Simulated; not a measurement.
**Single-point calculation of Co$_{4}$O$_{4}$F (part 1 of 3)**

The run: single-point calculation of Co$_{4}$O$_{4}$F (slab, 9 atoms in the cell). Method and program: DFT PBE, scalar-relativistic, plane waves, PAW, spin-polarised.

The structure derives from an entry of the Crystallography Open Database. It belongs to a series of runs on one base structure; here: F lifted by +0.30 A from its best place. Figures and captions count atoms from 1; the log counts them from 0 in places.

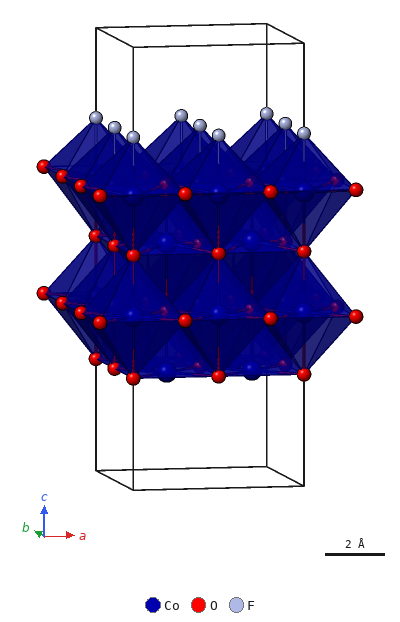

*The structure (polyhedral view of the 2 × 2 repeat of the cell, with the vacuum cut short, seen slightly off an axis; polyhedra are completed across the faces of the cell). An atom can appear more than once, as a periodic image.*

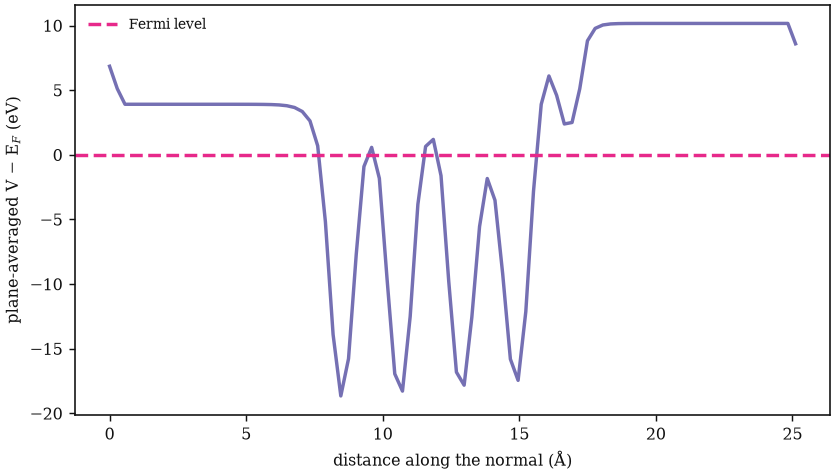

*Plane average of the electrostatic potential energy of an electron across the cell, from the Fermi level.*

The vacuum level lies 10.16 eV above the Fermi level on the upper side and 3.91 eV on the lower.

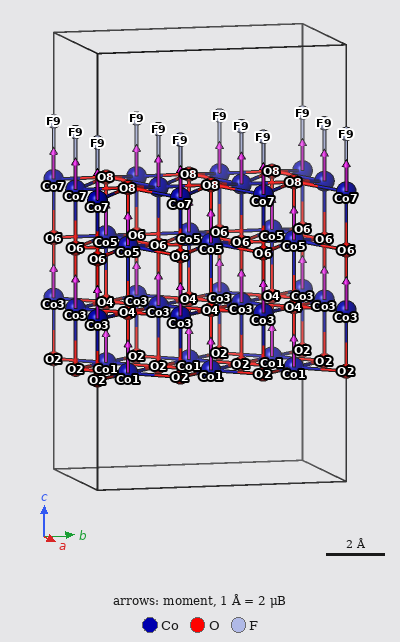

*Magnetic moments of the sites as pink arrows (ball-and-stick view of the 2 × 3 repeat of the cell, with the vacuum cut short, seen slightly off an axis; atoms are numbered from 1 in the order of the input); small moments hardly show. The run is collinear, so the axis drawn is arbitrary.*

Site moments: Co5 (2.46 μB); Co3 (2.42 μB); Co1 (2.39 μB); Co7 (2.30 μB); F9 (0.40 μB); O4, O8 (0.32 μB); O6 (0.30 μB), among others. They are counted near the atoms and needn't add up to the moment of the cell.

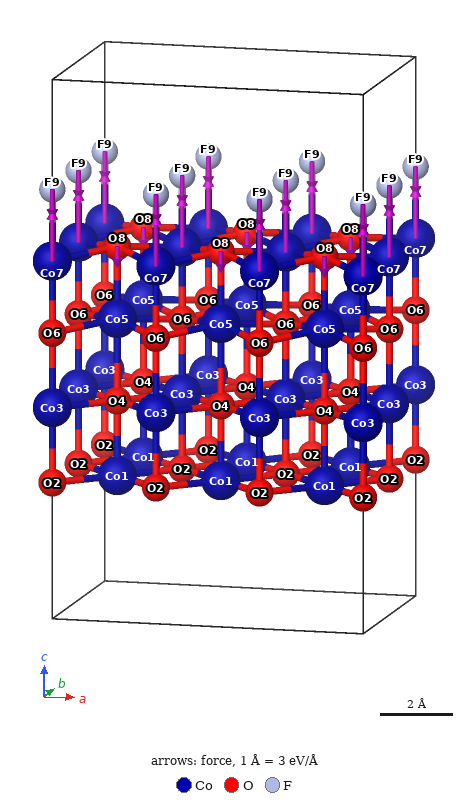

*Forces on the atoms as pink arrows (ball-and-stick view of the 3 × 2 repeat of the cell, with the vacuum cut short, seen slightly off an axis; atoms are numbered from 1 in the order of the input); the smallest are left out.*

The largest act on Co7 (4.40 eV/Å); F9 (2.55 eV/Å); O8 (1.86 eV/Å). The geometry is not a stationary point of this energy.

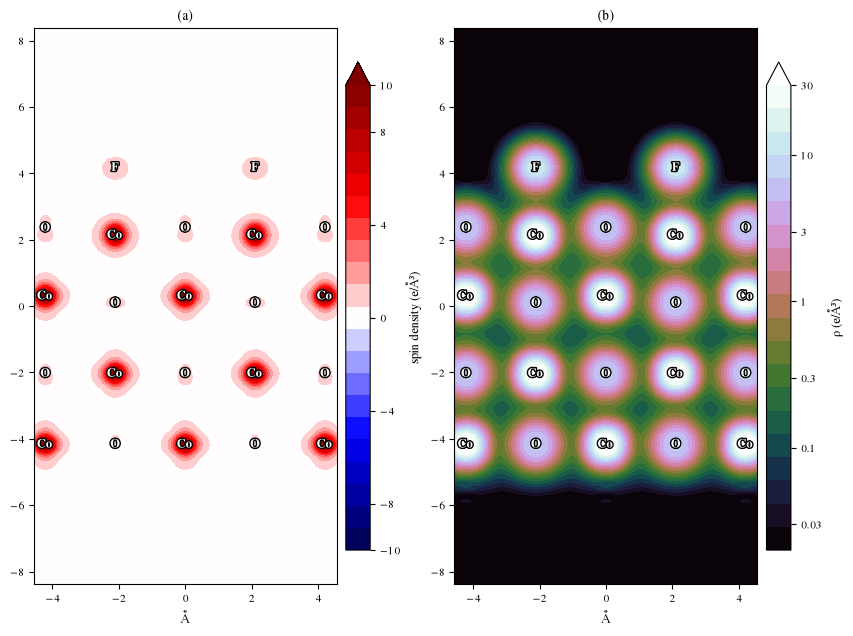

*(a) spin density (up minus down); (b) valence electron density on the (11̄0) plane of the calculation cell, a cut from vacuum to vacuum.*

Co–F (2.04 Å): ρ at the midpoint is about 0.53 e/Å³. Co–O (2.05 Å): ρ at the midpoint is about 0.53 e/Å³. Co–O (2.11 Å): ρ at the midpoint is about 0.44 e/Å³. Co–O (2.34 Å): ρ is about 0.24 e/Å³ halfway. The density dies away to nearly zero in the vacuum. The cell of the calculation (9 atoms) carries 11.8 μB net. In a PAW calculation such maps are meaningful between the atoms, not at the nuclei.

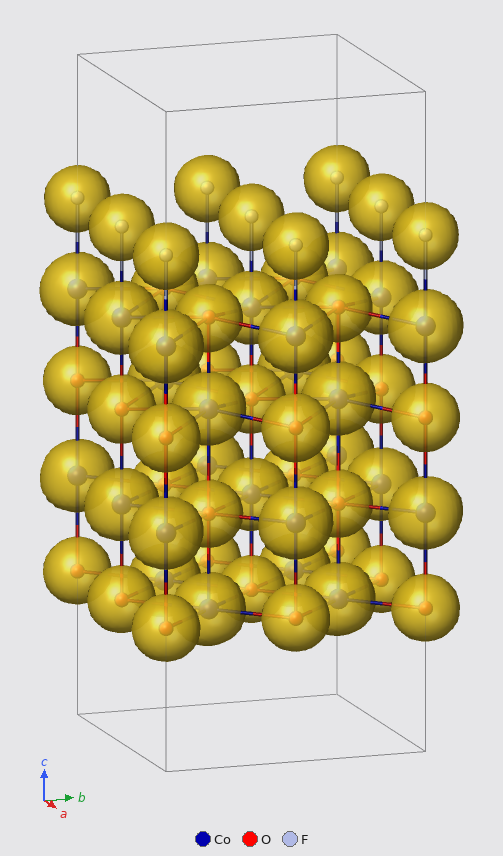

*Isosurface of the valence electron density at 1 e/Å³ (yellow), seen slightly off an axis. Sticks mark near contacts.*

At this value the density breaks into separate islands; it holds about 80 % of the electrons treated as valence (semicore included). It is pinched off along the Co–F (2.04 Å), Co–O (2.05 Å), Co–O (2.11 Å) and Co–O (2.34 Å) contacts. On the grid the lowest density along these lines, outside the cores, is 0.53 e/Å³ (Co–F, 2.04 Å), 0.53 e/Å³ (Co–O, 2.05 Å), 0.44 e/Å³ (Co–O, 2.11 Å) and 0.24 e/Å³ (Co–O, 2.34 Å).

The input that produced these results follows, with the program's output.

The input
```yaml
crystal:
  lattice:
    - [2.998104617, 0.0, 0.0]
    - [-0.0358981969, 2.9978896935, 0.0]
    - [0.0, 0.0, 25.3979028049]
  atoms:
    - { symbol: Co, position: [0.5, 0.5, 0.3346733022], spin: 2.64 }
    - { symbol: O, position: [0.0, 0.0, 0.3346733022], spin: 0.31 }
    - { symbol: Co, position: [0.0, 0.0, 0.4186422143], spin: 2.79 }
    - { symbol: O, position: [0.5, 0.5, 0.4186422143], spin: 0.39 }
    - { symbol: Co, position: [0.5, 0.5, 0.5106106456], spin: 2.71 }
    - { symbol: O, position: [0.0, 0.0, 0.5022252718], spin: 0.39 }
    - { symbol: Co, position: [0.0, 0.0, 0.5828127039], spin: 2.65 }
    - { symbol: O, position: [0.5, 0.5, 0.5913351215], spin: 0.35 }
    - { symbol: F, position: [1.0, 1.0, 0.6629501057], spin: 1.0 }
basis:
  ecutwfc: 420
kpoints:
  mp_grid: { grid: [10, 10, 1] }
hamiltonian:
  xc: pbe
scf:
  occupations: { method: gaussian, width: 0.1 }
output:
  forces: true
  stress: true
  eigenvalues: true
  populations: true
  write_density: true
  write_potential: true
  elf: true
  volumetric_format: npy
magnetization:
  spin_polarized: true
efield:
  axis: 3
  dipole_correction: true
  ramp_width: 0.04
```

Launched with:
```bash
dft run input.yaml --threads 4 --pin off --max-ram 10240MiB --backend cpu --events-out ev --progress --plain --runs-dir out
```

Log
```
Engine: dft, aarch64-unknown-linux-gnu
Pseudopotentials: kind: paw
Pseudopotential: Co, paw, valence charge 17, recommended cutoff 420 eV (normal), Co.paw
Pseudopotential: O, paw, valence charge 6, recommended cutoff 420 eV (normal), O.paw
Pseudopotential: F, paw, valence charge 7, recommended cutoff 420 eV (normal), F.paw
Functional definition: PBE
  parameter kappa = 0.804
  parameter beta = 0.06672455060314922
  exchange = pbe_x(kappa = kappa, mu = beta*pi^2/3)
  correlation = pbe_c(beta = beta)
Crystal: 9 atoms, lattice volume = 228.276 Å³
Basis set: ecut = 420 eV, 4333 PW (Γ), exchange–correlation on 48×48×360 points (8 copies of the dense FFT grid, shifted against one another)
Bands: 68, of which v1, the nominal top of the filled ones, is band 50 counted from 1 (49 counted from 0)
Symmetry: 4 space group operations
k-points: 31 of 100
Non-local potential: Co, projectors of the file, l = 0: 3, l = 1: 2, l = 2: 3, l = 3: 1
Non-local potential: O, projectors of the file, l = 0: 2, l = 1: 2, l = 2: 1
Non-local potential: F, projectors of the file, l = 0: 2, l = 1: 2, l = 2: 1
PAW form: soft (Blöchl's): semilocal exchange-correlation on the pseudo side does not see the compensation charge
PAW one-centre angular grid: Co, 590 points (default); XC on 64 Gauss nodes
PAW one-centre angular grid: O, 110 points (default); XC on 64 Gauss nodes
PAW one-centre angular grid: F, 110 points (default); XC on 64 Gauss nodes
Initial density: superposition of atomic densities (neutral atoms: chi_scale 0, normalization atom)
Starting moments: Σ|m| = 13.23 μB on 9 of 9 sites
Initial wavefunctions: pseudopotential atomic-orbital guess
Functional: x = pbe(κ = 0.804, μ = 0.2195149727645171), c = pbe(β = 0.06672455060314922)
```

Time and hardware: the PBE single point behind this (9 atoms in its input) took 9.6 min of wall time on 4 threads of Arm Neoverse V1, with a peak memory of 3.4 GiB. The host was shared, so the time is rough. The program was a development build.
